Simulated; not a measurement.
# Effective band structure of TiGa₃

TiGa₃ in the tetragonal space group I4/mmm, a = 3.795 Å and c = 8.748 Å. Its primitive cell is four times as large as that of a simpler lattice with one atom a cell, if the elements that take turns on its sites are counted as one. Each dot is a state; its area is the share of a small-cell state that it holds at that k. Calculated with the LDA functional (a plane-wave cutoff of 420 eV and 12 × 12 × 12 k-points). Zero is the Fermi level. Labels are those of the small cell's zone, taken as ideal and cubic; the true cell is far from cubic, so points that a cubic lattice makes alike can differ here.

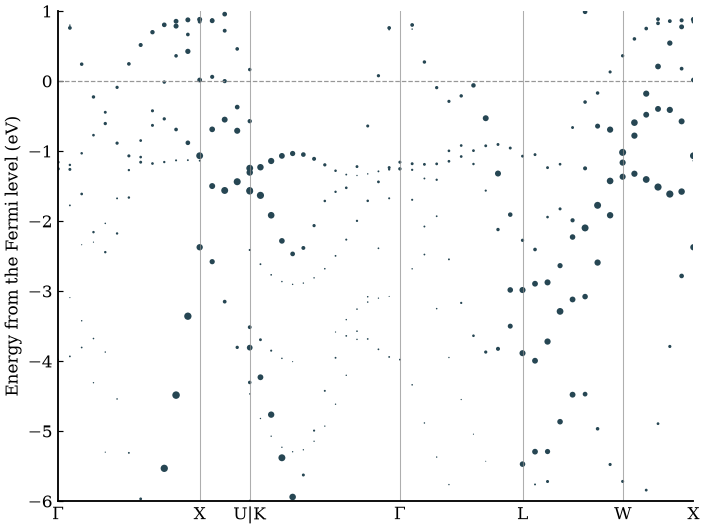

Between −5.0 eV and the Fermi level, 1 % of the weight lies in levels that hold at least 0.8 of a state (levels at one energy counted together), and 49 % in levels under half. Parts of the simple lattice's bands survive, others are split by the order. Deeper bands aren't counted, and may be mixed less or more.

At this cell the functional itself gives a pressure of −7 GPa. Spin–orbit coupling is left out.

The run (SCF, states at listed k-points, bands and DOS, LDA, TiGa3, 4 atoms, k-mesh 12×12×12, cutoff 420 eV, dense mesh 18×18×18) took 16 s on 4 threads of Intel Xeon Platinum 8488C (Sapphire Rapids), shared host.
